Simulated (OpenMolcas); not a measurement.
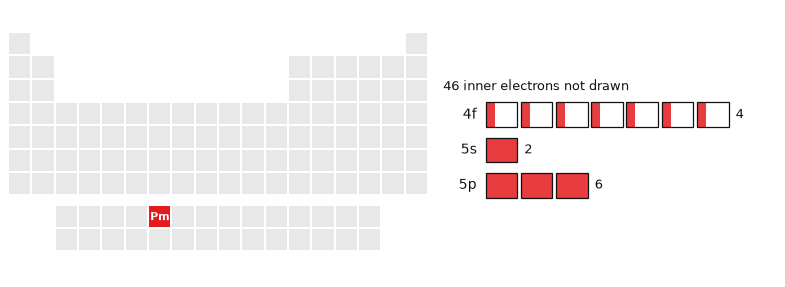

**Figure 1.** Left, the place of promethium in the periodic table; right, the outer shells of the leading configuration of the lowest level: a box for each of the 2l + 1 orbitals, shaded by the share of the shell that is filled, with the electron count at the right.

Run report: Pm³⁺, multiconfigurational calculation (part 1 of 2)

System: Pm³⁺, among 6 point charges of −1 e at 2.53 Å, octahedron (Oh), whose field is part of the energies.
Method: state-averaged CASSCF, active space 4 electrons in the shell 4f, basis ANO-RCC-VDZP, DKH2 scalar Hamiltonian, spin-orbit coupling by RASSI with atomic mean-field integrals (OpenMolcas).

Summary:

- outcome: converged
- energy of the lowest spin-free term: −10014.66327 hartree
- energy of the lowest spin-orbit level: −10014.68305 hartree
- largest spread among components of a term: 0.0 cm⁻¹
- hardware: 1 thread of Intel Xeon (Sapphire Rapids), 64 GiB of memory available, shared host
- wall time: 70 s

Remarks:

Without dynamic correlation the splittings between terms come out too large, often by 20 to 50 %. To bear in mind: high states of lower spin left out of the spin-orbit mixing; point charges have no covalency; spin-free states above about 39,000 cm⁻¹ are left out of the spin-orbit step.

Input file:
```
&GATEWAY
Coord
1

Pm 0.0 0.0 0.0
Basis=ANO-RCC-VDZP
Group=XYZ
NoMove
AngMom=0.0 0.0 0.0
AMFI
XField
3 Angstrom 0
2.530000 0.000000 0.000000 -1.000000
0.000000 2.530000 0.000000 -1.000000
0.000000 0.000000 2.530000 -1.000000
&SEWARD
&RASSCF
FileOrb=start.orb
Symmetry=1
Spin=5
nActEl=4 0 0
Inactive=15 12
Ras2=0 7
CIRoot=35 35 1
SDav=35
CIMx=300
Iter=120 100
PrWF=0.3
OrbListing=Nothing
MaxOrb=0
>>> COPY $Project.JobIph JOB001
&RASSCF
FileOrb=start.orb
Symmetry=1
Spin=3
nActEl=4 0 0
Inactive=15 12
Ras2=0 7
CIRoot=162 162 1
SDav=210
CIMx=300
Iter=120 100
PrWF=0.3
OrbListing=Nothing
MaxOrb=0
CIOnly
>>> COPY $Project.JobIph JOB002
&RASSCF
FileOrb=start.orb
Symmetry=1
Spin=1
nActEl=4 0 0
Inactive=15 12
Ras2=0 7
CIRoot=162 162 1
SDav=196
CIMx=300
Iter=120 100
PrWF=0.3
OrbListing=Nothing
MaxOrb=0
CIOnly
>>> COPY $Project.JobIph JOB003
&RASSI
NrOfJobIphs=3 32 106 31
1 2 3 4 5 6 7 8 9 10 11 12 13 14 15 16 17 18 19 20 21 22 23 24 25 26 27
28 29 30 31 32
1 2 3 4 5 6 7 8 9 10 11 12 13 14 15 16 17 18 19 20 21 22 23 24 25 26 27
28 29 30 31 32 33 34 35 36 37 38 39 40 41 42 43 44 45 46 47 48 49 50 51
52 53 54 55 56 57 58 59 60 61 62 63 64 65 66 67 68 69 70 71 72 73 74 75
76 77 78 79 80 81 82 83 84 85 86 87 88 89 90 91 92 93 94 95 96 97 98 99
100 101 102 103 104 105 106
1 2 3 4 5 6 7 8 9 10 11 12 13 14 15 16 17 18 19 20 21 22 23 24 25 26 27
28 29 30 31
IphNames
JOB001
JOB002
JOB003
EJob
SpinOrbit
DIPRint=1.0
SOCoupling=1000.0
Subsets=2
Property=9
'ANGMOM' 1 'ANGMOM' 2 'ANGMOM' 3 'MLTPL  1' 1 'MLTPL  1' 2 'MLTPL  1' 3
'AMFI' 1 'AMFI' 2 'AMFI' 3
SOProperty=3
'ANGMOM' 1 'ANGMOM' 2 'ANGMOM' 3
```

The file start.orb holds starting orbitals from an earlier step. A driver script formed the levels outside the program, from RASSI's spin-orbit matrix and the active-space energies, averaged over the components of each term or state.

Command:
```bash
OMP_NUM_THREADS=1 MOLCAS_MEM=2252 MOLCAS_PROJECT=a pymolcas a.inp > a.log  # once for each step of the input, in one work folder
```

Log (extracts):
```
--- SEWARD ---
Basis set label: PM.ANO-RCC...7S6P4D2F1G.

      Electronic valence basis set:
      ------------------
      Associated Effective Charge  61.000000 au
      Associated Actual Charge     61.000000 au
      Nuclear Model: Point charge

      Shell  nPrim  nBasis  Cartesian Spherical Contaminant
         s      25       7        X
         p      22       6        X
         d      15       4                 X
         f      11       2                 X
         g       4       1                 X
                  Relativistic Douglas-Kroll-Hess integrals:
                    - DKH order of Hamiltonian: 2
                    - DKH order of Properties : 0
                  Atomic mean-field integrals
--- RASSCF ---
Wave function specifications:
      -----------------------------

      Number of closed shell electrons          54
      Number of electrons in active shells       4
      Max number of holes in RAS1 space          0
      Max nr of electrons in RAS3 space          0
      Number of inactive orbitals               27
      Number of active orbitals                  7
      Number of secondary orbitals              34
      Spin quantum number                      2.0
      State symmetry                             1
Orbital specifications:
      -----------------------

      Symmetry species                           1   2
                                                ag  au
      Frozen orbitals                            0   0
      Inactive orbitals                         15  12
      Active orbitals                            0   7
      RAS1 orbitals                              0   0
      RAS2 orbitals                              0   7
      RAS3 orbitals                              0   0
      Secondary orbitals                        21  13
      Deleted orbitals                           0   0
      Number of basis functions                 36  32
      Number of CSFs                            35
      Number of root(s) required                35
      Iter CI   SX   CI       RASSCF       Energy    max ROT     max BLB   max BLB  Level Ln srch  Step   QN
          iter iter root      energy       change     param      element    value   shift minimum  type update
 Nr of preliminary CI iterations:   1
      Total energies have been shifted. Add               -10000.00 au
        1   1    7    0   -14.44916369    0.00E+00  -1.06E-01*  10  23 2 -2.85E-01*  0.03   0.00    SX    NO
        2   1    7    0   -14.56109752   -1.12E-01*  6.46E-02   13  21 1 -1.31E-01*  0.44   0.00    SX    NO
        3   1    7    0   -14.58767285   -2.66E-02*  2.72E-02   14  22 1  5.71E-02*  0.25   0.00    SX    NO
        4   1    7    0   -14.59196258   -4.29E-03* -1.55E-02   10  18 1 -2.92E-02*  0.34   0.00    SX    NO
        5   1    7    0   -14.59327136   -1.31E-03* -4.95E-03   12  20 1  1.53E-02*  0.29   0.67    QN   YES
        6   1    5    0   -14.59371802   -4.47E-04* -2.95E-04   12  20 1  3.75E-04*  0.31   1.01    QN   YES
        7   1    5    0   -14.59371833   -3.08E-07* -1.37E-04   12  22 2  8.82E-05   0.31   0.97    QN   YES
        8   1    5    0   -14.59371837   -3.56E-08* -2.30E-05    8  24 2 -3.88E-05   0.31   0.90    QN   YES
        9   1    4    0   -14.59371837   -2.89E-09  -4.41E-06   12  16 2  7.23E-06   0.31   1.15    QN   YES
      Convergence after  9 iterations
       10   1    4    0   -14.59371837   -1.69E-10  -4.41E-06   12  16 2  2.01E-06   0.31   1.15    QN   YES
      Natural orbitals and occupation numbers for root  1
      sym 2:   0.499926   0.796009   0.568071   0.499926   0.499926   0.568071   0.568071
      Natural orbitals and occupation numbers for root  2
      sym 2:   0.703490   0.795441   0.982419   0.207720   0.301661   0.577158   0.432112
      Natural orbitals and occupation numbers for root  3
      sym 2:   0.178166   0.824598   0.572034   0.937079   0.388116   0.619393   0.480615
::    RASSCF root number  1 Total energy: -10014.66327489
::    RASSCF root number  2 Total energy: -10014.66318839
::    RASSCF root number  3 Total energy: -10014.66318839
::    RASSCF root number  4 Total energy: -10014.66318839
::    RASSCF root number  5 Total energy: -10014.66311970
::    RASSCF root number  6 Total energy: -10014.66311970
::    RASSCF root number  7 Total energy: -10014.66311970
::    RASSCF root number  8 Total energy: -10014.66260026
::    RASSCF root number  9 Total energy: -10014.66259516
::    RASSCF root number 10 Total energy: -10014.66259516
::    RASSCF root number 11 Total energy: -10014.66259516
::    RASSCF root number 12 Total energy: -10014.66259294
::    RASSCF root number 13 Total energy: -10014.66259294
::    RASSCF root number 14 Total energy: -10014.59431606
::    RASSCF root number 15 Total energy: -10014.59385187
::    RASSCF root number 16 Total energy: -10014.59385187
::    RASSCF root number 17 Total energy: -10014.59385187
::    RASSCF root number 18 Total energy: -10014.59374024
::    RASSCF root number 19 Total energy: -10014.59338540
::    RASSCF root number 20 Total energy: -10014.59338540
::    RASSCF root number 21 Total energy: -10014.59338540
::    RASSCF root number 22 Total energy: -10014.55494187
::    RASSCF root number 23 Total energy: -10014.55454034
::    RASSCF root number 24 Total energy: -10014.55454034
::    RASSCF root number 25 Total energy: -10014.55454034
::    RASSCF root number 26 Total energy: -10014.55424022
::    RASSCF root number 27 Total energy: -10014.55424022
::    RASSCF root number 28 Total energy: -10014.55352289
::    RASSCF root number 29 Total energy: -10014.55352289
::    RASSCF root number 30 Total energy: -10014.55352289
--- RASSCF ---
Wave function specifications:
      -----------------------------

      Number of closed shell electrons          54
      Number of electrons in active shells       4
      Max number of holes in RAS1 space          0
      Max nr of electrons in RAS3 space          0
      Number of inactive orbitals               27
      Number of active orbitals                  7
      Number of secondary orbitals              34
      Spin quantum number                      1.0
      State symmetry                             1
Orbital specifications:
      -----------------------

      Symmetry species                           1   2
                                                ag  au
      Frozen orbitals                            0   0
      Inactive orbitals                         15  12
      Active orbitals                            0   7
      RAS1 orbitals                              0   0
      RAS2 orbitals                              0   7
      RAS3 orbitals                              0   0
      Secondary orbitals                        21  13
      Deleted orbitals                           0   0
      Number of basis functions                 36  32
      Number of CSFs                           210
      Number of root(s) required               162
      Iter CI   SX   CI       RASSCF       Energy    max ROT     max BLB   max BLB  Level Ln srch  Step   QN
          iter iter root      energy       change     param      element    value   shift minimum  type update
 Nr of preliminary CI iterations:   1
        1   1    0    0-10014.49954857    0.00E+00   0.00E+00   13  26 2 -6.50E-03*  0.00   0.00    SX    NO
      Natural orbitals and occupation numbers for root  1
      sym 2:   0.547300   0.597600   0.567295   0.553482   0.556222   0.581927   0.596172
      Natural orbitals and occupation numbers for root  2
      sym 2:   0.547247   0.581927   0.597855   0.553257   0.596361   0.567227   0.556127
      Natural orbitals and occupation numbers for root  3
      sym 2:   0.551407   0.600970   0.601041   0.551512   0.547786   0.581926   0.565357
::    RASSCF root number  1 Total energy: -10014.58043805
::    RASSCF root number  2 Total energy: -10014.58043805
::    RASSCF root number  3 Total energy: -10014.58043805
::    RASSCF root number  4 Total energy: -10014.58042350
::    RASSCF root number  5 Total energy: -10014.58042350
::    RASSCF root number  6 Total energy: -10014.58042350
::    RASSCF root number  7 Total energy: -10014.58033497
::    RASSCF root number  8 Total energy: -10014.58029762
::    RASSCF root number  9 Total energy: -10014.58029762
::    RASSCF root number 10 Total energy: -10014.58029762
::    RASSCF root number 11 Total energy: -10014.58027955
::    RASSCF root number 12 Total energy: -10014.58027955
::    RASSCF root number 13 Total energy: -10014.58025581
::    RASSCF root number 14 Total energy: -10014.58025581
::    RASSCF root number 15 Total energy: -10014.58025581
::    RASSCF root number 16 Total energy: -10014.55783476
::    RASSCF root number 17 Total energy: -10014.55783476
::    RASSCF root number 18 Total energy: -10014.55783476
::    RASSCF root number 19 Total energy: -10014.55773208
::    RASSCF root number 20 Total energy: -10014.55773208
::    RASSCF root number 21 Total energy: -10014.55707385
::    RASSCF root number 22 Total energy: -10014.55707385
::    RASSCF root number 23 Total energy: -10014.55707385
::    RASSCF root number 24 Total energy: -10014.55685418
::    RASSCF root number 25 Total energy: -10014.55685418
::    RASSCF root number 26 Total energy: -10014.55685418
::    RASSCF root number 27 Total energy: -10014.54898849
::    RASSCF root number 28 Total energy: -10014.54898849
::    RASSCF root number 29 Total energy: -10014.54898849
::    RASSCF root number 30 Total energy: -10014.54870096
--- RASSCF ---
Wave function specifications:
      -----------------------------

      Number of closed shell electrons          54
      Number of electrons in active shells       4
      Max number of holes in RAS1 space          0
      Max nr of electrons in RAS3 space          0
      Number of inactive orbitals               27
      Number of active orbitals                  7
      Number of secondary orbitals              34
      Spin quantum number                      0.0
      State symmetry                             1
Orbital specifications:
      -----------------------

      Symmetry species                           1   2
                                                ag  au
      Frozen orbitals                            0   0
      Inactive orbitals                         15  12
      Active orbitals                            0   7
      RAS1 orbitals                              0   0
      RAS2 orbitals                              0   7
      RAS3 orbitals                              0   0
      Secondary orbitals                        21  13
      Deleted orbitals                           0   0
      Number of basis functions                 36  32
      Number of CSFs                           196
      Number of root(s) required               162
      Iter CI   SX   CI       RASSCF       Energy    max ROT     max BLB   max BLB  Level Ln srch  Step   QN
          iter iter root      energy       change     param      element    value   shift minimum  type update
 Nr of preliminary CI iterations:   1
        1   1    0    0-10014.42973117    0.00E+00   0.00E+00   13  26 2 -1.13E-02*  0.00   0.00    SX    NO
      Natural orbitals and occupation numbers for root  1
      sym 2:   0.395892   0.330720   0.741186   0.668393   0.309763   0.877188   0.676858
      Natural orbitals and occupation numbers for root  2
      sym 2:   0.637824   0.501797   0.807312   0.262782   0.603701   0.330720   0.855864
      Natural orbitals and occupation numbers for root  3
      sym 2:   0.211028   0.349307   0.517143   0.714941   0.542718   0.820964   0.843900
::    RASSCF root number  1 Total energy: -10014.52993856
::    RASSCF root number  2 Total energy: -10014.52993856
::    RASSCF root number  3 Total energy: -10014.52993419
::    RASSCF root number  4 Total energy: -10014.52993419
::    RASSCF root number  5 Total energy: -10014.52993419
::    RASSCF root number  6 Total energy: -10014.52992586
::    RASSCF root number  7 Total energy: -10014.52992586
::    RASSCF root number  8 Total energy: -10014.52992586
::    RASSCF root number  9 Total energy: -10014.52983375
::    RASSCF root number 10 Total energy: -10014.52983375
::    RASSCF root number 11 Total energy: -10014.52982812
::    RASSCF root number 12 Total energy: -10014.52982812
::    RASSCF root number 13 Total energy: -10014.52982812
::    RASSCF root number 14 Total energy: -10014.52982421
::    RASSCF root number 15 Total energy: -10014.52980472
::    RASSCF root number 16 Total energy: -10014.52980472
::    RASSCF root number 17 Total energy: -10014.52980472
::    RASSCF root number 18 Total energy: -10014.51494754
::    RASSCF root number 19 Total energy: -10014.51494754
::    RASSCF root number 20 Total energy: -10014.51476357
::    RASSCF root number 21 Total energy: -10014.51476357
::    RASSCF root number 22 Total energy: -10014.51476357
::    RASSCF root number 23 Total energy: -10014.50412680
::    RASSCF root number 24 Total energy: -10014.50412680
::    RASSCF root number 25 Total energy: -10014.50412680
::    RASSCF root number 26 Total energy: -10014.50311965
::    RASSCF root number 27 Total energy: -10014.50311965
::    RASSCF root number 28 Total energy: -10014.50275253
::    RASSCF root number 29 Total energy: -10014.50275253
::    RASSCF root number 30 Total energy: -10014.50275253
```

(Continued in part 2.)
